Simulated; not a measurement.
Geometry relaxation of CdI2 (part 1 of 2)

System: CdI2 (slab, 3 atoms in the cell).
Method: DFT PBE+D3(BJ), scalar-relativistic, plane waves, PAW, no spin polarisation.

The structure derives from a Materials Project entry. It belongs to a series of runs on one base structure; here: sheet relaxed with its cell in the plane.

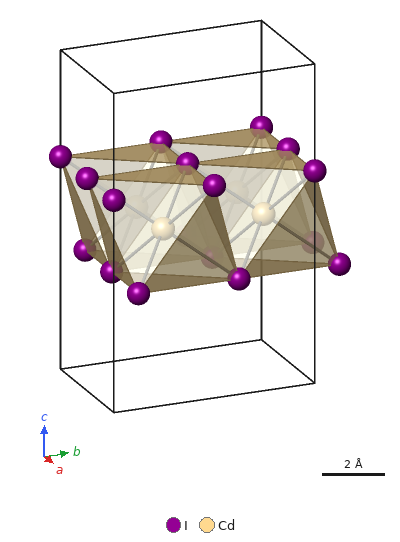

Figure 1. The structure as given in the input (polyhedral view of the 2 × 2 repeat of the cell, with the vacuum cut short, seen slightly off an axis; polyhedra are completed across the faces of the cell). An atom can appear more than once, as a periodic image.

## Input file
```yaml
crystal:
  lattice:
    - [4.33225171, 0.0, 0.0]
    - [-2.16612586, 3.75184004, 0.0]
    - [0.0, 0.0, 23.4559569242]
  atoms:
    - { symbol: I, position: [0.66666667, 0.33333333, 0.426330933] }
    - { symbol: Cd, position: [0.33333333, 0.66666667, 0.4999943652] }
    - { symbol: I, position: [0.0, 0.0, 0.573669067] }
basis:
  ecutwfc: 420.0
  fft_grid_basis: typed
kpoints:
  mp_grid: { grid: [9, 9, 1] }
hamiltonian:
  xc: pbe
  dispersion: d3bj
  pseudopotentials: { kind: paw }
scf:
  occupations: { method: gaussian, width: 0.05 }
output:
  forces: true
  eigenvalues: true
  stress: true
efield:
  axis: 3
  dipole_correction: true
  ramp_width: 0.04
relax:
  adjacent_minimum: "off"
  f_tol: 0.02
  max_steps: 60
  cell: { fix: [c, alpha, beta], stress_tol: 0.05 }
```

Run on 1 thread of Arm Neoverse N1, 98 GiB of memory available, shared host.

Launch command:
```bash
dft run input.yaml --threads 1 --pin off --max-ram 2211MiB --backend cpu --events-out ev --progress --plain --runs-dir out
```

## The program's output
```
Engine: dft, aarch64-unknown-linux-gnu
Pseudopotentials: kind: paw
Pseudopotential: I, paw, valence charge 17, recommended cutoff 420 eV (normal), I.paw
Pseudopotential: Cd, paw, valence charge 20, recommended cutoff 420 eV (normal), Cd.paw
Functional definition: PBE
  parameter kappa = 0.804
  parameter beta = 0.06672455060314922
  exchange = pbe_x(kappa = kappa, mu = beta*pi^2/3)
  correlation = pbe_c(beta = beta)
Crystal: 3 atoms, lattice volume = 381.251 Å³
Basis set: ecut = 420 eV, 7513 PW (Γ), exchange–correlation on 60×60×320 points (8 copies of the dense FFT grid, shifted against one another)
Bands: 33, of which v1, the nominal top of the filled ones, is band 27 counted from 1 (26 counted from 0)
Symmetry: 6 space group operations
Space group: P3m1 (ITA 156), of the structure as read, at distance tolerance 7.3e-5 Å
k-points: 12 of 81 (time reversal used)
Non-local potential: I, projectors of the file, l = 0: 2, l = 1: 2, l = 2: 2, l = 3: 2
Non-local potential: Cd, projectors of the file, l = 0: 3, l = 1: 2, l = 2: 2, l = 3: 1
PAW form: soft (Blöchl's): semilocal exchange-correlation on the pseudo side does not see the compensation charge
PAW one-centre angular grid: I, 590 points (default); XC on 64 Gauss nodes
PAW one-centre angular grid: Cd, 590 points (default); XC on 64 Gauss nodes
Initial density: superposition of atomic densities (neutral atoms: chi_scale 0, normalization atom), corrected by the library's trained network
Initial wavefunctions: pseudopotential atomic-orbital guess
Functional: x = pbe(κ = 0.804, μ = 0.2195149727645171), c = pbe(β = 0.06672455060314922)
SCF iter   1: F=—  HF=-23282.752606 eV  |F-HF|=—  |Δ(HF+E_count)|=         —  Δρ=4.92e-4  dr2=1.73e-3  ethr=1.77e-3  p=-0.000 e·Å  D=-2.31e-5 V/Å  ΔV_dip=0.00 eV  dr2_dipole=2.91e-11  V_vac-E_F(+/−)=5.23/5.23 eV  ⟨swp⟩=13.5  Hψ=2322  notcnv=0  defer=4
efield: sawtooth ramp at fractional position 0.9800 (placed from the atoms, in the widest stretch of the axis that holds none; the zero of the levels goes with the place), width 0.0400; the density the first Hamiltonian is built on has a dipole p = -0.000 e·Å; the dipole correction subtracts the counter field D = -2.31e-5 V/Å, which shifts the + side's vacuum level by +0.00 eV against the − side's; the planar-averaged density in the ramp window peaks in size at 2.5e-6 e/Å³
preconditioner: auto → Resta (q_TF=auto, 1.970 Å⁻¹)  ε∞=1.8  [insulator: Δε(μ)=2.502 eV  Ē_g=11.165 eV  σ=0.050 eV  W_gap=1.00  n_scr=56 (ndim 8)  ℏωp=9.7 eV  f_vac=0.701  D(μ)=0.00/eV (n_scr^D=0)  ε∞_Penn≈1.8  vacuum switching on, ρ_ref=9.0e-3 e/Å³]
SCF iter   2: F=—  HF=-23282.753235 eV  |F-HF|=—  |Δ(HF+E_count)|=   6.28e-4  Δρ=2.72e-4  dr2=2.65e-4  ethr=3.20e-6  p=-0.000 e·Å  D=-2.23e-5 V/Å  ΔV_dip=0.00 eV  dr2_dipole=2.01e-10  V_vac-E_F(+/−)=5.18/5.18 eV  ⟨swp⟩=3.4  Hψ=971  notcnv=0  defer=18
SCF iter   3: F=—  HF=-23282.753540 eV  |F-HF|=—  |Δ(HF+E_count)|=   3.06e-4  Δρ=8.83e-5  dr2=2.34e-5  ethr=4.91e-7  p=-0.000 e·Å  D=-2.88e-5 V/Å  ΔV_dip=0.00 eV  dr2_dipole=8.84e-10  V_vac-E_F(+/−)=5.16/5.16 eV  ⟨swp⟩=2.4  Hψ=566  notcnv=0  defer=18
SCF iter   4: F=—  HF=-23282.753672 eV  |F-HF|=—  |Δ(HF+E_count)|=   1.32e-4  Δρ=2.83e-5  dr2=2.54e-6  ethr=4.33e-8  p=-0.000 e·Å  D=-1.62e-5 V/Å  ΔV_dip=0.00 eV  dr2_dipole=2.51e-9  V_vac-E_F(+/−)=5.16/5.16 eV  ⟨swp⟩=2.2  Hψ=590  notcnv=0  defer=18
SCF iter   5: F=—  HF=-23282.753678 eV  |F-HF|=—  |Δ(HF+E_count)|=   5.24e-6  Δρ=8.65e-6  dr2=2.50e-7  ethr=4.70e-9  p=-0.000 e·Å  D=-3.82e-5 V/Å  ΔV_dip=0.00 eV  dr2_dipole=8.29e-9  V_vac-E_F(+/−)=5.16/5.15 eV  ⟨swp⟩=2.0  Hψ=641  notcnv=0  defer=18
iter 6 did not close the SCF: its close was put off until two iterations running show no level that it waits for move by more than its bar (scf_convergence_deferred on its scf_iter line)
SCF iter   6: F=-23282.753678 eV  HF=-23282.753678 eV  |F-HF|=1.29e-7  |Δ(HF+E_count)|=   2.11e-7  Δρ=2.32e-6  dr2=5.38e-8  ethr=1.85e-10  p=-0.000 e·Å  D=-8.62e-6 V/Å  ΔV_dip=0.00 eV  dr2_dipole=9.93e-9  V_vac-E_F(+/−)=5.16/5.16 eV  ⟨swp⟩=14.3  Hψ=2021  notcnv=0
iter 7 did not close the SCF: its close was put off until two iterations running show no level that it waits for move by more than its bar (scf_convergence_deferred on its scf_iter line)
SCF iter   7: F=-23282.753678 eV  HF=-23282.753678 eV  |F-HF|=7.43e-9  |Δ(HF+E_count)|=   1.38e-7  Δρ=1.27e-6  dr2=2.95e-8  ethr=9.97e-11  p=-0.000 e·Å  D=-3.73e-5 V/Å  ΔV_dip=0.00 eV  dr2_dipole=7.30e-9  V_vac-E_F(+/−)=5.16/5.15 eV  ⟨swp⟩=6.9  Hψ=1617  notcnv=0
SCF iter   8: F=-23282.753678 eV  HF=-23282.753678 eV  |F-HF|=7.29e-9  |Δ(HF+E_count)|=   2.71e-8  Δρ=4.16e-7  dr2=1.91e-9  ethr=5.47e-11  p=-0.000 e·Å  D=-2.71e-5 V/Å  ΔV_dip=0.00 eV  dr2_dipole=3.90e-10  V_vac-E_F(+/−)=5.16/5.15 eV  ⟨swp⟩=6.8  Hψ=1363  notcnv=0
SCF 1 converged in 8 iterations: F = -23282.753678 eV  dr2 = 1.91e-9
  greatest PAW one-centre occupation: 1.000 electrons in one spin orbital (limit 2), on the Cd atom at site 1 (counted from 0), in its partial waves of l = 0
relax step   1: F+E_penalty+E_count = -23282.75367797 eV  Δ(F+E_penalty+E_count) = +0.000e0 eV  max|allowed force component| = 1.314e-1 eV/Å  Δτ_max = 0.0000 Å  P = -0.326 GPa  Ω = 381.251 Å³  fix = [c, alpha, beta]  reactions: c -0.192 GPa  (8 SCF iters, dr2 threshold 1.00e-7 eV, accepted)
Crystal: 3 atoms, lattice volume = 374.315 Å³
Basis set: ecut = 420 eV, 7261 PW (Γ), exchange–correlation on 60×60×320 points (8 copies of the dense FFT grid, shifted against one another)
Initial density: handed on by an earlier stage of this run
Initial wavefunctions: those handed on with the density
iter 1 solved again at ethr=9.24e-7 eV; its pass at ethr=3.10e-3 eV (dr2=4.99e-4 eV) is discarded
SCF iter   1: F=—  HF=-23282.767471 eV  |F-HF|=—  |Δ(HF+E_count)|=         —  Δρ=3.59e-4  dr2=4.73e-4  ethr=9.24e-7  p=-0.000 e·Å  D=-2.71e-5 V/Å  ΔV_dip=0.00 eV  dr2_dipole=3.37e-8  V_vac-E_F(+/−)=5.10/5.10 eV  ⟨swp⟩=3.6  Hψ=2546  notcnv=0
efield: sawtooth ramp at fractional position 0.9800 (handed on by an earlier solve), width 0.0400; the density the first Hamiltonian is built on has a dipole p = -0.000 e·Å; the dipole correction subtracts the counter field D = -2.71e-5 V/Å, which shifts the + side's vacuum level by +0.00 eV against the − side's; the planar-averaged density in the ramp window peaks in size at 1.7e-6 e/Å³
preconditioner: auto → Resta (q_TF=auto, 1.976 Å⁻¹)  ε∞=1.8  [insulator: Δε(μ)=2.558 eV  Ē_g=11.219 eV  σ=0.050 eV  W_gap=1.00  n_scr=56 (ndim 8)  ℏωp=9.8 eV  f_vac=0.703  D(μ)=0.00/eV (n_scr^D=0)  ε∞_Penn≈1.8  vacuum switching on, ρ_ref=9.1e-3 e/Å³]
SCF iter   2: F=—  HF=-23282.767408 eV  |F-HF|=—  |Δ(HF+E_count)|=   6.22e-5  Δρ=1.72e-4  dr2=6.81e-5  ethr=8.77e-7  p=0.000 e·Å  D=2.54e-5 V/Å  ΔV_dip=-0.00 eV  dr2_dipole=2.43e-8  V_vac-E_F(+/−)=5.09/5.09 eV  ⟨swp⟩=2.0  Hψ=454  notcnv=0
SCF iter   3: F=—  HF=-23282.767476 eV  |F-HF|=—  |Δ(HF+E_count)|=   6.76e-5  Δρ=8.06e-5  dr2=1.54e-5  ethr=1.26e-7  p=-0.000 e·Å  D=-2.54e-5 V/Å  ΔV_dip=0.00 eV  dr2_dipole=2.69e-8  V_vac-E_F(+/−)=5.09/5.09 eV  ⟨swp⟩=2.1  Hψ=557  notcnv=0
SCF iter   4: F=—  HF=-23282.767480 eV  |F-HF|=—  |Δ(HF+E_count)|=   4.18e-6  Δρ=1.35e-5  dr2=1.06e-6  ethr=2.86e-8  p=0.000 e·Å  D=5.77e-5 V/Å  ΔV_dip=-0.00 eV  dr2_dipole=1.37e-7  V_vac-E_F(+/−)=5.09/5.09 eV  ⟨swp⟩=2.5  Hψ=600  notcnv=0
SCF iter   5: F=—  HF=-23282.767480 eV  |F-HF|=—  |Δ(HF+E_count)|=   1.16e-7  Δρ=5.81e-6  dr2=4.63e-7  ethr=5.56e-10  p=-0.000 e·Å  D=-5.27e-5 V/Å  ΔV_dip=0.00 eV  dr2_dipole=1.11e-7  V_vac-E_F(+/−)=5.09/5.09 eV  ⟨swp⟩=8.8  Hψ=1829  notcnv=0
SCF iter   6: F=-23282.767480 eV  HF=-23282.767480 eV  |F-HF|=1.84e-8  |Δ(HF+E_count)|=   1.57e-8  Δρ=3.00e-6  dr2=2.74e-8  ethr=5.56e-10  p=0.000 e·Å  D=4.04e-6 V/Å  ΔV_dip=-0.00 eV  dr2_dipole=8.06e-10  V_vac-E_F(+/−)=5.09/5.09 eV  ⟨swp⟩=6.8  Hψ=1458  notcnv=0
SCF 2 converged in 6 iterations: F = -23282.767480 eV  dr2 = 2.74e-8
relax step   2: F+E_penalty+E_count = -23282.76748029 eV  Δ(F+E_penalty+E_count) = -1.380e-2 eV  max|allowed force component| = 4.349e-2 eV/Å  Δτ_max = 0.0209 Å  P = -0.070 GPa  Ω = 374.315 Å³  energy of the carried Pulay correction = +3.336e-4 eV  fix = [c, alpha, beta]  reactions: c +0.062 GPa  (6 SCF iters, dr2 threshold 3.00e-7 eV, accepted)
Crystal: 3 atoms, lattice volume = 365.968 Å³
Basis set: ecut = 420 eV, 7117 PW (Γ), exchange–correlation on 60×60×320 points (8 copies of the dense FFT grid, shifted against one another)
iter 1 solved again at ethr=1.59e-6 eV; its pass at ethr=3.10e-3 eV (dr2=8.60e-4 eV) is discarded
SCF iter   1: F=—  HF=-23282.773074 eV  |F-HF|=—  |Δ(HF+E_count)|=         —  Δρ=5.08e-4  dr2=8.94e-4  ethr=1.59e-6  p=0.000 e·Å  D=4.04e-6 V/Å  ΔV_dip=-0.00 eV  dr2_dipole=6.13e-10  V_vac-E_F(+/−)=5.06/5.06 eV  ⟨swp⟩=3.8  Hψ=2518  notcnv=0
efield: sawtooth ramp at fractional position 0.9800 (handed on by an earlier solve), width 0.0400; the density the first Hamiltonian is built on has a dipole p = 0.000 e·Å; the dipole correction subtracts the counter field D = 4.04e-6 V/Å, which shifts the + side's vacuum level by -0.00 eV against the − side's; the planar-averaged density in the ramp window peaks in size at 3.4e-6 e/Å³
preconditioner: auto → Resta (q_TF=auto, 1.983 Å⁻¹)  ε∞=1.8  [insulator: Δε(μ)=2.514 eV  Ē_g=11.236 eV  σ=0.050 eV  W_gap=1.00  n_scr=56 (ndim 8)  ℏωp=9.9 eV  f_vac=0.700  D(μ)=0.00/eV (n_scr^D=0)  ε∞_Penn≈1.8  vacuum switching on, ρ_ref=9.2e-3 e/Å³]
SCF iter   2: F=—  HF=-23282.772880 eV  |F-HF|=—  |Δ(HF+E_count)|=   1.93e-4  Δρ=2.52e-4  dr2=1.84e-4  ethr=1.59e-6  p=0.000 e·Å  D=1.10e-5 V/Å  ΔV_dip=-0.00 eV  dr2_dipole=4.58e-10  V_vac-E_F(+/−)=5.05/5.05 eV  ⟨swp⟩=2.0  Hψ=445  notcnv=0
SCF iter   3: F=—  HF=-23282.772857 eV  |F-HF|=—  |Δ(HF+E_count)|=   2.31e-5  Δρ=7.59e-5  dr2=4.28e-5  ethr=3.40e-7  p=-0.000 e·Å  D=-3.63e-6 V/Å  ΔV_dip=0.00 eV  dr2_dipole=4.94e-9  V_vac-E_F(+/−)=5.03/5.03 eV  ⟨swp⟩=2.0  Hψ=552  notcnv=0
SCF iter   4: F=—  HF=-23282.772915 eV  |F-HF|=—  |Δ(HF+E_count)|=   5.73e-5  Δρ=2.02e-5  dr2=1.27e-6  ethr=7.92e-8  p=0.000 e·Å  D=1.40e-5 V/Å  ΔV_dip=-0.00 eV  dr2_dipole=1.85e-9  V_vac-E_F(+/−)=5.03/5.03 eV  ⟨swp⟩=3.0  Hψ=685  notcnv=0
SCF iter   5: F=-23282.772915 eV  HF=-23282.772915 eV  |F-HF|=1.82e-8  |Δ(HF+E_count)|=   7.75e-7  Δρ=4.89e-6  dr2=1.06e-7  ethr=2.19e-10  p=-0.000 e·Å  D=-9.28e-6 V/Å  ΔV_dip=0.00 eV  dr2_dipole=1.12e-8  V_vac-E_F(+/−)=5.03/5.03 eV  ⟨swp⟩=7.2  Hψ=2021  notcnv=0
SCF 3 converged in 5 iterations: F = -23282.772915 eV  dr2 = 1.06e-7
relax step   3: F+E_penalty+E_count = -23282.77291537 eV  Δ(F+E_penalty+E_count) = -5.435e-3 eV  max|allowed force component| = 1.052e-2 eV/Å  Δτ_max = 0.0276 Å  P = +0.007 GPa  Ω = 365.968 Å³  energy of the carried Pulay correction = +7.432e-4 eV  fix = [c, alpha, beta]  reactions: c +0.014 GPa  (5 SCF iters, dr2 threshold 1.18e-7 eV, accepted)
Initial wavefunctions: pseudopotential atomic-orbital guess (no wavefunctions were taken with the density)
iter 1 solved again at ethr=1.75e-6 eV; its pass at ethr=3.10e-3 eV (dr2=9.47e-4 eV) is discarded
```

The run behind this (3 atoms in its input) took 2 min on one thread of Arm Neoverse N1. The machine was shared, and the program was a development build.
